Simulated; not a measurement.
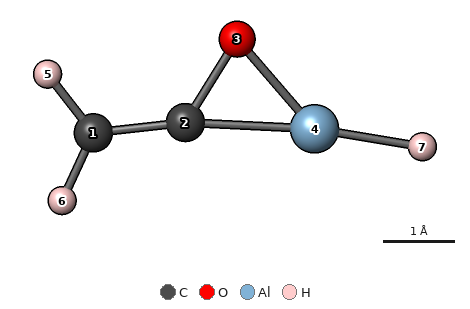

**Figure 1.** The input geometry (ball-and-stick view, seen at an oblique angle; atoms are numbered from 1 in the order of the input). Sticks mark near contacts. Bond lengths as drawn: Al–C 1.85 Å, Al–H 1.57 Å, Al–O 1.73 Å, C–C 1.32 Å, C–H 1.08 to 1.09 Å and C–O 1.42 Å.

C₂H₃AlO: molecular dynamics (part 1 of 2)

System: C₂H₃AlO, SMILES C=[C]1[O][AlH]1.
Method: RKS r2SCAN-rvv10/6-31G*.

The geometry comes from this level: PBE0-D4/def2-TZVP. Figures and captions count atoms from 1; the log counts them from 0 in places.

### Input file
```yaml
crystal:
  periodic: [false, false, false]
  atoms:
    - {symbol: C, position_ang: [-0.566938, 0.915987, 0.957177]}
    - {symbol: C, position_ang: [-0.051791, 0.078408, 0.075463]}
    - {symbol: O, position_ang: [1.080965, -0.758255, 0.246907]}
    - {symbol: Al, position_ang: [0.445419, -0.999128, -1.340502]}
    - {symbol: H, position_ang: [-0.129771, 1.031914, 1.944780]}
    - {symbol: H, position_ang: [-1.439574, 1.502395, 0.702928]}
    - {symbol: H, position_ang: [0.722890, -1.839420, -2.632452]}
basis:
  gaussian: {orbitals: "6-31G*"}
hamiltonian: {xc: {name: r2SCAN}, dispersion: rvv10}
md: {timestep: 2 fs, n_steps: 30, ensemble: nvt_langevin, temperature: 500, initial_velocities: maxwell_boltzmann, friction: 0.01, seed: 205}
```

Command:
```bash
dft run in.yaml --threads 2 --pin off --events-out ev --progress --plain --max-ram 4352MiB
```

### The program's output
```
Functional definition: r2SCAN+rVV10
  name "r2SCAN+rVV10"
  cite "Furness, Kaplan, Ning, Perdew & Sun, J. Phys. Chem. Lett. 11, 8208 (2020) doi:10.1021/acs.jpclett.0c02405"
  cite "Furness, Kaplan, Ning, Perdew & Sun, J. Phys. Chem. Lett. 11, 9248 (2020) doi:10.1021/acs.jpclett.0c03077"
  cite "Vydrov & Van Voorhis, J. Chem. Phys. 133, 244103 (2010) doi:10.1063/1.3521275"
  cite "Sabatini, Gorni & de Gironcoli, Phys. Rev. B 87, 041108(R) (2013) doi:10.1103/PhysRevB.87.041108"
  cite "Ning et al., Phys. Rev. B 106, 075422 (2022) doi:10.1103/PhysRevB.106.075422"
  parent "r2scan"
  parameter k0 = 0.174
  parameter k1 = 0.065
  parameter a1 = 4.9479
  exchange = r2scan_x(k0 = k0, k1 = k1, a1 = a1)
  correlation = r2scan_c + rvv10(11.95, 0.0093)
797 factors; their error is unknown
mean field evaluation 1: about -10752.1258 eV, gradient 5.8e1 eV
mean field evaluation 2: about -10673.8655 eV, gradient 1.7e2 eV
mean field evaluation 4: about -10758.6901 eV, gradient 2.5e1 eV
mean field evaluation 8: about -10760.0931 eV, gradient 7.2e-2 eV
mean field evaluation 16: about -10760.0510 eV, gradient 1.1e-5 eV
mean field -10760.05099645 eV, -395.4245806950 hartree, gradient 1.1e-5 eV, S^2 0.000000; 0 other end points of the search recorded, 0 dependent functions left out
the calculation of the forces begins
reference -10760.05100904 eV, -395.4245811576 hartree; 18, 18 occupied and 52, 52 virtual orbitals, 797 factors
md step     0: t =     0.00 fs  T =   428.6 K  F+E_penalty+E_count = -10760.05099645 eV  E_kin = 0.387780 eV  (28 SCF iters)
these checks for a lower state are left out or cut short: starts, cluster_reference, orbital_swaps, neighbouring_geometries, increment
797 factors; their error is unknown
mean field -10759.94664621 eV, -395.4207458946 hartree, gradient 1.6e-5 eV, S^2 0.000000; 0 other end points of the search recorded, 0 dependent functions left out
the calculation of the forces begins
reference -10759.94665871 eV, -395.4207463539 hartree; 18, 18 occupied and 52, 52 virtual orbitals, 797 factors
md step     1: t =     2.00 fs  T =   365.0 K  F+E_penalty+E_count = -10759.94664621 eV  E_kin = 0.330269 eV  (31 SCF iters)
[... from here on the SCF iterations and repeated set-up lines of each step are left out, up to the last step ...]
md step     2: t =     4.00 fs  T =   345.9 K  F+E_penalty+E_count = -10759.89086104 eV  E_kin = 0.312940 eV  (31 SCF iters)
md step     3: t =     6.00 fs  T =   326.6 K  F+E_penalty+E_count = -10759.83416348 eV  E_kin = 0.295538 eV  (31 SCF iters)
md step     4: t =     8.00 fs  T =   354.4 K  F+E_penalty+E_count = -10759.86882497 eV  E_kin = 0.320685 eV  (31 SCF iters)
md step     5: t =    10.00 fs  T =   365.6 K  F+E_penalty+E_count = -10759.88134059 eV  E_kin = 0.330763 eV  (31 SCF iters)
md step     6: t =    12.00 fs  T =   158.5 K  F+E_penalty+E_count = -10759.70491741 eV  E_kin = 0.143457 eV  (32 SCF iters)
md step     7: t =    14.00 fs  T =   155.9 K  F+E_penalty+E_count = -10759.73723887 eV  E_kin = 0.141040 eV  (33 SCF iters)
md step     8: t =    16.00 fs  T =   244.2 K  F+E_penalty+E_count = -10759.84774891 eV  E_kin = 0.220937 eV  (31 SCF iters)
md step     9: t =    18.00 fs  T =   272.0 K  F+E_penalty+E_count = -10759.84708091 eV  E_kin = 0.246106 eV  (32 SCF iters)
md step    10: t =    20.00 fs  T =   195.3 K  F+E_penalty+E_count = -10759.79652225 eV  E_kin = 0.176748 eV  (32 SCF iters)
md step    11: t =    22.00 fs  T =   217.5 K  F+E_penalty+E_count = -10759.79035513 eV  E_kin = 0.196823 eV  (32 SCF iters)
md step    12: t =    24.00 fs  T =   334.1 K  F+E_penalty+E_count = -10759.87585717 eV  E_kin = 0.302261 eV  (32 SCF iters)
md step    13: t =    26.00 fs  T =   446.6 K  F+E_penalty+E_count = -10759.95440892 eV  E_kin = 0.404070 eV  (31 SCF iters)
md step    14: t =    28.00 fs  T =   362.9 K  F+E_penalty+E_count = -10759.91353957 eV  E_kin = 0.328371 eV  (31 SCF iters)
md step    15: t =    30.00 fs  T =   228.3 K  F+E_penalty+E_count = -10759.81048796 eV  E_kin = 0.206531 eV  (30 SCF iters)
md step    16: t =    32.00 fs  T =   180.2 K  F+E_penalty+E_count = -10759.80119357 eV  E_kin = 0.163083 eV  (33 SCF iters)
md step    17: t =    34.00 fs  T =   260.4 K  F+E_penalty+E_count = -10759.83268951 eV  E_kin = 0.235582 eV  (29 SCF iters)
md step    18: t =    36.00 fs  T =   206.2 K  F+E_penalty+E_count = -10759.77572387 eV  E_kin = 0.186617 eV  (31 SCF iters)
md step    19: t =    38.00 fs  T =   146.6 K  F+E_penalty+E_count = -10759.71897169 eV  E_kin = 0.132651 eV  (31 SCF iters)
md step    20: t =    40.00 fs  T =   231.9 K  F+E_penalty+E_count = -10759.78866135 eV  E_kin = 0.209784 eV  (31 SCF iters)
md step    21: t =    42.00 fs  T =   327.8 K  F+E_penalty+E_count = -10759.89392926 eV  E_kin = 0.296600 eV  (30 SCF iters)
md step    22: t =    44.00 fs  T =   203.1 K  F+E_penalty+E_count = -10759.82935773 eV  E_kin = 0.183798 eV  (31 SCF iters)
md step    23: t =    46.00 fs  T =   269.9 K  F+E_penalty+E_count = -10759.83576556 eV  E_kin = 0.244195 eV  (31 SCF iters)
md step    24: t =    48.00 fs  T =   406.4 K  F+E_penalty+E_count = -10759.93452639 eV  E_kin = 0.367744 eV  (32 SCF iters)
md step    25: t =    50.00 fs  T =   427.3 K  F+E_penalty+E_count = -10759.95964526 eV  E_kin = 0.386670 eV  (32 SCF iters)
md step    26: t =    52.00 fs  T =   330.7 K  F+E_penalty+E_count = -10759.87307973 eV  E_kin = 0.299207 eV  (32 SCF iters)
md step    27: t =    54.00 fs  T =   218.8 K  F+E_penalty+E_count = -10759.80900594 eV  E_kin = 0.197981 eV  (32 SCF iters)
md step    28: t =    56.00 fs  T =   261.2 K  F+E_penalty+E_count = -10759.89850971 eV  E_kin = 0.236305 eV  (32 SCF iters)
md step    29: t =    58.00 fs  T =   325.4 K  F+E_penalty+E_count = -10759.96587981 eV  E_kin = 0.294440 eV  (32 SCF iters)
these checks for a lower state are left out or cut short: starts, cluster_reference, orbital_swaps, neighbouring_geometries, increment
797 factors; their error is unknown
mean field -10759.96894348 eV, -395.4215653041 hartree, gradient 1.8e-5 eV, S^2 0.000000; 0 other end points of the search recorded, 0 dependent functions left out
the calculation of the forces begins
reference -10759.96895626 eV, -395.4215657738 hartree; 18, 18 occupied and 52, 52 virtual orbitals, 797 factors
797 factors; their error is unknown
mean field evaluation 256: about -10758.2121 eV, gradient 2.7e1 eV
mean field -10759.96894348 eV, -395.4215653041 hartree, gradient 1.8e-5 eV, S^2 0.000000; 1 other end points of the search recorded, 0 dependent functions left out
the calculation of the forces begins
reference -10759.96895626 eV, -395.4215657738 hartree; 18, 18 occupied and 52, 52 virtual orbitals, 797 factors
md step    30: t =    60.00 fs  T =   289.2 K  F+E_penalty+E_count = -10759.96894348 eV  E_kin = 0.261716 eV  (48 SCF iters)
```

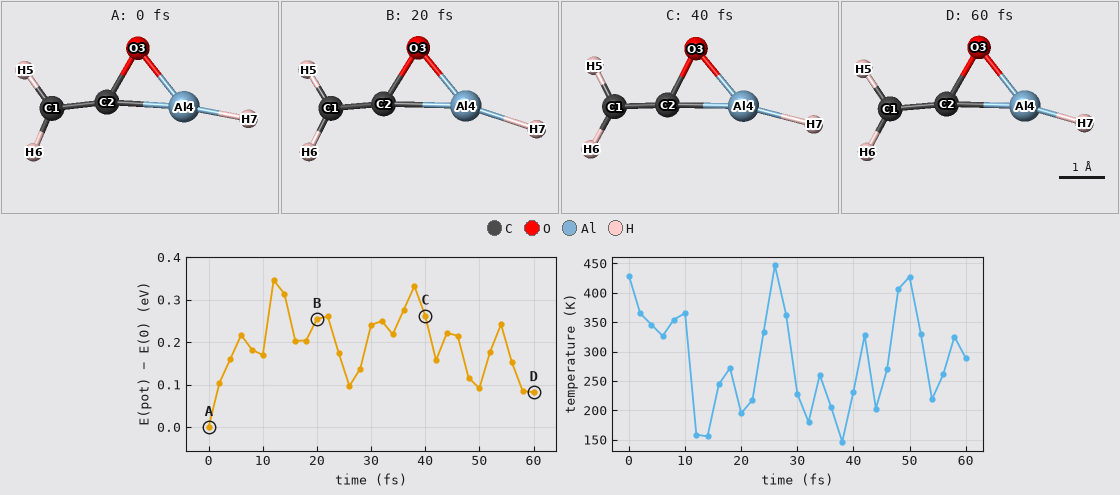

**Figure 2.** Frames of the molecular dynamics (ball-and-stick, seen at a tilt) above the curves, on which the letters mark them. The trajectory kept here has 31 frames over 60 fs. The temperature starts at 429 K, ranges from 147 to 447 K and averages 270 K over the second half. The potential energy ends 0.082 eV above its first value. After an unweighted best fit of the last frame on the first, the root-mean-square displacement is 0.07 Å.

```
Total energy: -10759.96895626 eV, -395.4215657738 hartree
Atom 0 at    -0.525243     0.776395     1.193226 Å, force     0.104704    -0.070240     0.193184 eV/Å
Atom 1 at    -0.001276     0.035205     0.209061 Å, force     0.200785    -0.327079    -0.120097 eV/Å
Atom 2 at     1.329385    -0.642330     0.235928 Å, force    -0.432152     0.512652     0.410402 eV/Å
Atom 3 at     0.526644    -1.054614    -1.235806 Å, force    -0.573297     0.750706     0.838994 eV/Å
Atom 4 at     0.039387     0.943350     2.126397 Å, force    -0.133826    -0.063220    -0.356502 eV/Å
Atom 5 at    -1.541902     1.214939     1.156714 Å, force     0.674647    -0.339870    -0.270429 eV/Å
Atom 6 at     0.597562    -1.915745    -2.487321 Å, force     0.159139    -0.462949    -0.695553 eV/Å
Dipole moment:    -0.121908    -0.231515    -0.545464 e Å
```

### Trajectory as extended XYZ (Å, eV, eV/Å), 31 frames, from step=0 to step=30
```
7
Properties=species:S:1:pos:R:3:forces:R:3 step=0 time_fs=0.0 energy=-10760.05100 temperature=428.6
C    -0.5669    0.9160    0.9572   -0.1605   0.2555   0.2631
C    -0.0518    0.0784    0.0755   -0.2011   0.0250  -0.2900
O     1.0810   -0.7583    0.2469    0.5873  -0.2150   0.5486
Al    0.4454   -0.9991   -1.3405   -0.2256  -0.0967  -0.5871
H    -0.1298    1.0319    1.9448    0.0583   0.0210   0.1430
H    -1.4396    1.5024    0.7029   -0.1190   0.0907  -0.0120
H     0.7229   -1.8394   -2.6325    0.0607  -0.0805  -0.0657
7
Properties=species:S:1:pos:R:3:forces:R:3 step=1 time_fs=2.0 energy=-10759.94665 temperature=365.0
C    -0.5670    0.9298    0.9630   -0.6419  -0.2927  -1.3607
C    -0.0638    0.0717    0.0871   -0.1013   0.0202  -0.3357
O     1.0895   -0.7506    0.2409    0.5479  -0.1522   0.5970
Al    0.4514   -1.0081   -1.3410   -0.1944  -0.5007  -1.3789
H    -0.1684    1.0772    1.9150    0.8794   0.1694   1.6953
H    -1.4523    1.4852    0.7142   -0.3685   0.2235  -0.1897
H     0.7277   -1.8688   -2.7410   -0.1212   0.5324   0.9727
7
Properties=species:S:1:pos:R:3:forces:R:3 step=2 time_fs=4.0 energy=-10759.89086 temperature=345.9
C    -0.5688    0.9433    0.9667   -0.1360  -0.2556  -0.1892
C    -0.0747    0.0624    0.0979   -0.0167   0.0963  -0.2519
O     1.1011   -0.7456    0.2354    0.4263  -0.0377   0.5849
Al    0.4592   -1.0191   -1.3430   -0.2521  -0.5446  -1.5688
H    -0.1613    1.1315    1.9519    0.3506  -0.1205   0.1886
H    -1.4780    1.4766    0.7308   -0.1882   0.1012  -0.2007
H     0.7333   -1.8812   -2.8143   -0.1839   0.7609   1.4371
7
Properties=species:S:1:pos:R:3:forces:R:3 step=3 time_fs=6.0 energy=-10759.83416 temperature=326.6
C    -0.5705    0.9587    0.9721    0.5079  -0.3273   0.8599
C    -0.0855    0.0528    0.1067    0.0181   0.3070  -0.0415
O     1.1130   -0.7438    0.2291    0.2658   0.1094   0.5957
Al    0.4680   -1.0325   -1.3451   -0.3994  -0.3175  -1.3202
H    -0.1426    1.1833    2.0005   -0.2190  -0.4790  -1.3260
H    -1.5013    1.4726    0.7535   -0.0158   0.0016  -0.1995
H     0.7289   -1.8638   -2.8311   -0.1576   0.7059   1.4315
7
Properties=species:S:1:pos:R:3:forces:R:3 step=4 time_fs=8.0 energy=-10759.86882 temperature=354.4
C    -0.5706    0.9734    0.9815    0.5163  -0.7036   0.4305
C    -0.0942    0.0448    0.1114   -0.0267   0.6009   0.2193
O     1.1244   -0.7418    0.2234    0.1256   0.2267   0.5696
Al    0.4775   -1.0468   -1.3487   -0.6265   0.2104  -0.5242
H    -0.1318    1.2156    2.0065   -0.2653  -0.5364  -1.4445
H    -1.5266    1.4677    0.7737    0.3095  -0.1525  -0.1476
H     0.7094   -1.8105   -2.7932   -0.0328   0.3545   0.8969
7
Properties=species:S:1:pos:R:3:forces:R:3 step=5 time_fs=10.0 energy=-10759.88134 temperature=365.6
C    -0.5687    0.9854    0.9922    0.1122  -1.5639  -1.3816
C    -0.0998    0.0370    0.1139   -0.0786   0.8719   0.4627
O     1.1368   -0.7371    0.2185    0.0119   0.3008   0.4704
Al    0.4860   -1.0604   -1.3535   -0.9080   1.0464   0.9971
H    -0.1308    1.2307    1.9597    0.2935  -0.2050  -0.0948
H    -1.5439    1.4459    0.7850    0.3828  -0.1252  -0.1081
H     0.6810   -1.7443   -2.7213    0.1862  -0.3251  -0.3456
7
Properties=species:S:1:pos:R:3:forces:R:3 step=6 time_fs=12.0 energy=-10759.70492 temperature=158.5
C    -0.5651    0.9927    0.9960   -0.1195  -2.3769  -2.8621
C    -0.1028    0.0316    0.1180   -0.0228   0.8677   0.4277
O     1.1502   -0.7309    0.2145   -0.1039   0.3725   0.3643
Al    0.4914   -1.0708   -1.3560   -1.1452   1.8857   2.7048
H    -0.1171    1.2354    1.9119    0.9374   0.2161   1.3442
H    -1.5466    1.4172    0.8009    0.0585   0.0864  -0.1538
H     0.6612   -1.6914   -2.6621    0.3955  -1.0516  -1.8252
7
Properties=species:S:1:pos:R:3:forces:R:3 step=7 time_fs=14.0 energy=-10759.73724 temperature=155.9
C    -0.5606    0.9920    0.9909    0.6673  -2.0344  -1.3935
C    -0.1063    0.0293    0.1226    0.1875   0.5448   0.1355
O     1.1628   -0.7240    0.2134   -0.2342   0.4313   0.2548
Al    0.4943   -1.0770   -1.3537   -1.1318   1.9406   2.8934
H    -0.0659    1.2430    1.9214    0.2570  -0.0474   0.1380
H    -1.5466    1.3986    0.8204   -0.1415   0.2175  -0.1563
H     0.6613   -1.6761   -2.6683    0.3958  -1.0523  -1.8718
7
Properties=species:S:1:pos:R:3:forces:R:3 step=8 time_fs=16.0 energy=-10759.84775 temperature=244.2
C    -0.5534    0.9855    0.9825    1.0184  -1.2266   0.1385
C    -0.1112    0.0293    0.1263    0.5401   0.0105  -0.2726
O     1.1730   -0.7175    0.2146   -0.3283   0.4585   0.1637
Al    0.4964   -1.0802   -1.3469   -0.9079   1.2700   1.4932
H    -0.0093    1.2561    1.9338   -0.5070  -0.3511  -1.0438
H    -1.5474    1.3867    0.8232   -0.0101   0.2187  -0.0561
H     0.6764   -1.6991   -2.7421    0.1950  -0.3801  -0.4228
7
Properties=species:S:1:pos:R:3:forces:R:3 step=9 time_fs=18.0 energy=-10759.84708 temperature=272.0
C    -0.5429    0.9748    0.9746    0.1809  -0.3237   0.5720
C    -0.1150    0.0308    0.1313    0.9400  -0.7699  -0.9285
O     1.1814   -0.7110    0.2178   -0.3752   0.4670   0.0874
Al    0.4976   -1.0811   -1.3381   -0.6972   0.6906   0.2458
H     0.0313    1.2544    1.9019   -0.5868  -0.2931  -0.9088
H    -1.5550    1.3787    0.8204    0.5287   0.0482   0.0901
H     0.6981   -1.7275   -2.8322    0.0097   0.1809   0.8419
```

The run behind this (7 atoms in its input) took 88 s (wall time) on 2 threads of Arm Neoverse V2. The host was shared with other jobs. The program was a development build.
